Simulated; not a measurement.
HgSe: single-point calculation

The run: single-point calculation of HgSe (P3₁21, 6 atoms in the cell). Method and program: DFT PBEsol, scalar-relativistic, plane waves, PAW, no spin polarisation.

The structure was made by swapping elements on the sites of another compound; it need not be a known phase. It belongs to a series of runs on one base structure; here: band edges sought over the zone. Figures and captions count atoms from 1; the log counts them from 0 in places.

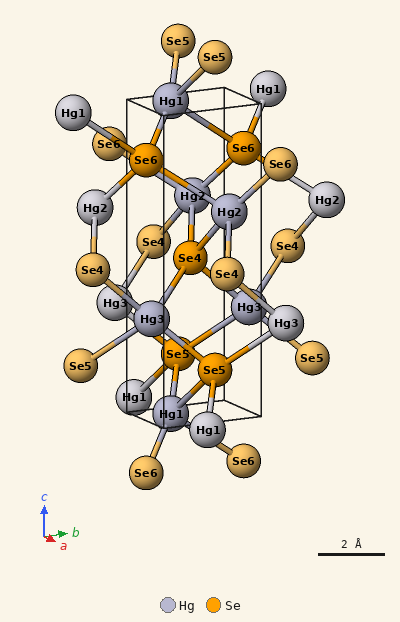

Figure 1. The structure as given in the input (ball-and-stick view of the cell of the calculation, seen slightly off an axis; neighbours outside the cell are drawn fainter; atoms are numbered from 1 in the order of the input). Near neighbours in the crystal (not all of them lie inside the picture): Hg has 4 Se at 2.54 to 3.02 Å; Se has 4 Hg at 2.54 to 3.02 Å.

Key numbers

```json
{"quantity": "outcome", "value": "converged"}
{"quantity": "space group (tolerance 0.01 Å)", "value": "P3₁21 (152)"}
{"quantity": "electrons treated", "value": "108"}
{"quantity": "free energy", "value": "−57277.7821 eV"}
{"quantity": "Fermi energy", "value": "10.426 eV"}
{"quantity": "gap on the k-point mesh", "value": "0.59 eV"}
{"quantity": "gap on the band path", "value": "0.59 eV"}
{"quantity": "pressure", "value": "0.00 GPa"}
{"quantity": "largest force (length of the vector)", "value": "under 0.001 eV/Å"}
{"quantity": "hardware", "value": "1 thread of Intel Xeon (Granite Rapids), 192 GiB of memory available, shared host"}
{"quantity": "wall time", "value": "67 s"}
{"quantity": "peak memory", "value": "0.72 GiB"}
```

Spin–orbit coupling is left out, which matters for Hg.

The input
```yaml
crystal:
  lattice:
    - [4.2580095124, 0.0, 0.0]
    - [-2.1290047562, 3.6875444073, 0.0]
    - [0.0, 0.0, 9.6722598344]
  atoms:
    - { symbol: Hg, position: [0.326480935, 0.326480935, 0.0] }
    - { symbol: Hg, position: [0.0, 0.673519065, 0.6666666667] }
    - { symbol: Hg, position: [0.673519065, 0.0, 0.3333333333] }
    - { symbol: Se, position: [0.4732361505, 0.4732361505, 0.5] }
    - { symbol: Se, position: [0.0, 0.5267638495, 0.1666666667] }
    - { symbol: Se, position: [0.5267638495, 0.0, 0.8333333333] }
basis:
  ecutwfc: 420
kpoints:
  mp_grid: { grid: [12, 12, 4] }
  band_path: { path: [VBM, CBM], npoints: 2 }
hamiltonian:
  xc: pbesol
scf:
  occupations: { method: gaussian, width: 0.01 }
output:
  forces: true
  stress: true
  eigenvalues: true
checkpoint:
  read: start.run
  write: ck
  compress: false
  write_wavefunctions: false
  write_every: 100000
```

Command:
```bash
dft run input.yaml --threads 1 --pin off --max-ram 2560MiB --backend cpu --events-out ev --progress --plain --runs-dir out
```

Output
```
Engine: dft, x86_64-unknown-linux-gnu
Pseudopotentials: kind: paw
Pseudopotential: Hg, paw, valence charge 20, recommended cutoff 420 eV (normal), Hg.paw
Pseudopotential: Se, paw, valence charge 16, recommended cutoff 420 eV (normal), Se.paw
Functional definition: PBEsol
  exchange = pbesol_x
  correlation = pbesol_c
Crystal: 6 atoms, lattice volume = 151.870 Å³
Basis set: ecut = 420 eV, 2955 PW (Γ), exchange–correlation on 60×60×144 points (8 copies of the dense FFT grid, shifted against one another)
Bands: 65, of which v1, the nominal top of the filled ones, is band 54 counted from 1 (53 counted from 0)
Symmetry: 6 space group operations
Space group: P3121 (ITA 152), of the structure as read, at distance tolerance 5.3e-5 Å
k-points: 69 of 576 (time reversal used)
Non-local potential: Hg, projectors of the file, l = 0: 3, l = 1: 2, l = 2: 2, l = 3: 1
Non-local potential: Se, projectors of the file, l = 0: 2, l = 1: 2, l = 2: 3, l = 3: 1
PAW form: soft (Blöchl's): semilocal exchange-correlation on the pseudo side does not see the compensation charge
PAW frozen core: Hg, regenerated for the run's functional, and the local potential with it (the file was generated under x = pbe(κ = 0.804, μ = 0.2195149727645171), c = pbe(β = 0.06672455060314922))
PAW frozen core: Se, regenerated for the run's functional, and the local potential with it (the file was generated under x = pbe(κ = 0.804, μ = 0.2195149727645171), c = pbe(β = 0.06672455060314922))
PAW one-centre angular grid: Hg, 590 points (default); XC on 64 Gauss nodes
PAW one-centre angular grid: Se, 590 points (default); XC on 64 Gauss nodes
Initial density: read from a saved state, or passed on in memory by an earlier SCF of this step, an earlier step, the calling program or the single point that the run made first
Initial wavefunctions: pseudopotential atomic-orbital guess
Functional: x = pbesol(κ = 0.804, μ = 0.12345679012345678), c = pbesol(β = 0.046)
iter 1 solved again at ethr=1.10e-7 eV; its pass at ethr=3.10e-3 eV (dr2=1.19e-4 eV) is discarded
SCF iter   1: F=—  HF=-57277.782113 eV  |F-HF|=—  |Δ(HF+E_count)|=         —  Δρ=3.17e-7  dr2=1.01e-10  ethr=1.10e-7  ⟨swp⟩=3.4  Hψ=27555  notcnv=0
eigensolver tolerance schedule: the retry pair's looser diagonalisation over-reported the residual by 1186004.89 of it (diagonalisation noise at an unbounded share of the residual, at the tolerance the schedule requests for it); recorded, not acted on — ethr = c·dr2/N_el stays at c = 1.0e-1
preconditioner: auto → Resta (q_TF=auto, 2.578 Å⁻¹)  ε∞=5.1  [insulator: Δε(μ)=0.595 eV  Ē_g=10.920 eV  σ=0.010 eV  W_gap=1.00  n_scr=36 (ndim 8)  ℏωp=22.1 eV  f_vac=0.053  D(μ)=0.00/eV (n_scr^D=0)  ε∞_Penn≈5.1]
SCF iter   2: F=—  HF=-57277.782111 eV  |F-HF|=—  |Δ(HF+E_count)|=   2.14e-6  Δρ=2.15e-7  dr2=5.40e-11  ethr=1.00e-12  ⟨swp⟩=5.8  Hψ=18249  notcnv=0
SCF iter   3: F=-57277.782111 eV  HF=-57277.782111 eV  |F-HF|=7.28e-12  |Δ(HF+E_count)|=    0.00e0  Δρ=1.40e-7  dr2=2.40e-11  ethr=1.00e-12  ⟨swp⟩=1.0  Hψ=9246  notcnv=0
SCF 1 converged in 3 iterations: F = -57277.782111 eV  dr2 = 2.40e-11
  greatest PAW one-centre occupation: 1.000 electrons in one spin orbital (limit 2), on the Hg atom at site 2 (counted from 0), in its partial waves of l = 0
NSCF: frozen V_eff on 34 k-points
NSCF: frozen V_eff on 34 k-points
NSCF: frozen V_eff on 34 k-points
NSCF: frozen V_eff on 7 k-points
NSCF: frozen V_eff on 8 k-points
NSCF: frozen V_eff on 24 k-points
NSCF: frozen V_eff on 15 k-points
NSCF: frozen V_eff on 18 k-points
NSCF: frozen V_eff on 4 k-points
NSCF: frozen V_eff on 14 k-points
NSCF: frozen V_eff on 6 k-points
NSCF: frozen V_eff on 5 k-points
NSCF: frozen V_eff on 5 k-points
NSCF: frozen V_eff on 14 k-points
NSCF: frozen V_eff on 3 k-points
SCF converged after 3 iterations
Free energy (F): -57277.782111 eV
Harris-Foulkes:  -57277.782111 eV  (|F-HF|=7.28e-12)
Internal energy: -57277.782111 eV  (E = F + TS)
E sigma→0 (E₀):  -57277.782111 eV
Fermi energy:    10.425931 eV
--- Per-component energies (eV) ---
  E_band       = -2464.416611
  E_kinetic    = 2164.438738
  E_local      = -15708.917585  (includes V_loc(G=0)·N_el)
  E_nonlocal   = -1546.926280
  E_hartree    = 7191.093470
  E_xc         = -965.110095
  E_vxc        = -1077.086684  (∫ρ·V_xc dr)
  E_paw        = -35005.937046  (= ΣΔE_a)
  E_vpaw       = -678.112522  (= ΣTr[D̂ρ^β])
  E_aug_tail   = 0.000901  (compensation charges beyond the density's cutoff)
  E_ewald      = -13410.435521
  E_core_change = 4.011305  (= ΣΔE_core)
  E_smearing   = -0.000000  (= −TS)
  E_closure    = 0.000000  (closes the sum)
  Σ components = -57277.782111   (vs F -57277.782111, Δ=0.00e0)
--- Forces (eV/Å), atoms counted from 1 ---
  atom   1  Hg     0.00006417     0.00011115     0.00000000
  atom   2  Hg     0.00006417    -0.00011115    -0.00000000
  atom   3  Hg    -0.00012835    -0.00000000    -0.00000000
  atom   4  Se     0.00003805     0.00006590    -0.00000000
  atom   5  Se     0.00003805    -0.00006590     0.00000000
  atom   6  Se    -0.00007609     0.00000000     0.00000000
  max |Σ_I F_I| component: 1.02e-16 eV/Å
--- Stress (GPa, compression-positive) ---
        0.002704       0.000000      -0.000000
        0.000000       0.002704       0.000000
       -0.000000       0.000000       0.005164
  P = ⅓ Tr σ = 0.0035 GPa (0.035 kbar)
--- Band table (eV; the first three rows and the last of 69) ---
  k-point 0: bands = ["-104.3685", "-104.3685", "-104.3685", "-52.8669", "-52.8669", "-52.8665", "-52.7263", "-52.7261", "-52.7261", "-52.7147", "-52.7147", "-52.7143", "-37.3149", "-37.3149", "-37.3145", "-37.3144", "-37.3144", "-37.3144", "-37.2472", "-37.2472", "-37.2472", "-37.2121", "-37.2121", "-37.2121", "-37.2012", "-37.2011", "-37.2011", "-3.4348", "-2.6165", "-2.6165", "2.8586", "2.8586", "3.2090", "3.2258", "3.2258", "3.4613", "3.6324", "3.6362", "3.6362", "3.8208", "3.8208", "3.9164", "3.9376", "3.9376", "3.9668", "5.6434", "5.6434", "8.3659", "8.4080", "8.7928", "8.7928", "9.8142", "10.0565", "10.0565", "10.7233", "12.7263", "12.7263", "14.4489", "14.4489", "15.2582", "15.9108", "15.9108", "16.8977", "18.0641", "18.5684"]
  k-point 1: bands = ["-104.3685", "-104.3685", "-104.3685", "-52.8670", "-52.8668", "-52.8666", "-52.7263", "-52.7262", "-52.7261", "-52.7148", "-52.7145", "-52.7143", "-37.3149", "-37.3148", "-37.3146", "-37.3144", "-37.3144", "-37.3143", "-37.2472", "-37.2472", "-37.2472", "-37.2121", "-37.2121", "-37.2121", "-37.2012", "-37.2011", "-37.2011", "-3.3729", "-2.9258", "-2.3534", "2.5671", "3.0362", "3.1690", "3.2348", "3.3534", "3.4967", "3.5631", "3.6245", "3.6680", "3.8053", "3.8503", "3.8831", "3.9127", "3.9718", "3.9871", "5.4311", "6.0857", "7.6331", "8.7276", "8.7906", "8.7943", "9.9597", "10.0414", "10.1009", "10.9786", "12.3646", "12.6701", "14.1369", "15.1985", "15.2929", "15.6380", "16.3898", "16.9386", "17.9490", "18.0961"]
  k-point 2: bands = ["-104.3685", "-104.3685", "-104.3685", "-52.8670", "-52.8667", "-52.8667", "-52.7262", "-52.7262", "-52.7261", "-52.7148", "-52.7144", "-52.7144", "-37.3150", "-37.3147", "-37.3147", "-37.3144", "-37.3143", "-37.3143", "-37.2472", "-37.2472", "-37.2472", "-37.2121", "-37.2121", "-37.2121", "-37.2011", "-37.2011", "-37.2011", "-3.1948", "-3.1948", "-2.2463", "2.4317", "3.1027", "3.1027", "3.2627", "3.4910", "3.4910", "3.5177", "3.6375", "3.6375", "3.8352", "3.8352", "3.8637", "3.9037", "3.9941", "3.9941", "5.3714", "6.7844", "6.7844", "8.7886", "8.7910", "8.7910", "10.0406", "10.0406", "10.1285", "11.6677", "11.6677", "12.5716", "14.0824", "15.3773", "15.3773", "16.3963", "16.3963", "16.7160", "17.7215", "17.7215"]
  k-point 68: bands = ["-104.3685", "-104.3685", "-104.3685", "-52.8672", "-52.8668", "-52.8668", "-52.7265", "-52.7265", "-52.7263", "-52.7146", "-52.7146", "-52.7146", "-37.3150", "-37.3146", "-37.3146", "-37.3144", "-37.3143", "-37.3143", "-37.2471", "-37.2471", "-37.2471", "-37.2121", "-37.2120", "-37.2120", "-37.2012", "-37.2012", "-37.2010", "-2.6078", "-2.6078", "-2.4230", "2.6367", "3.3238", "3.3238", "3.4570", "3.5318", "3.5318", "3.5686", "3.6909", "3.6909", "3.9635", "3.9726", "3.9726", "4.0155", "4.0765", "4.0765", "5.3549", "5.7405", "5.7405", "7.3207", "7.3207", "7.8026", "7.8026", "8.0560", "9.4595", "12.3424", "12.8839", "12.8839", "14.7276", "14.8130", "14.8130", "16.2969", "17.0002", "17.0002", "17.5220", "18.8461"]
```
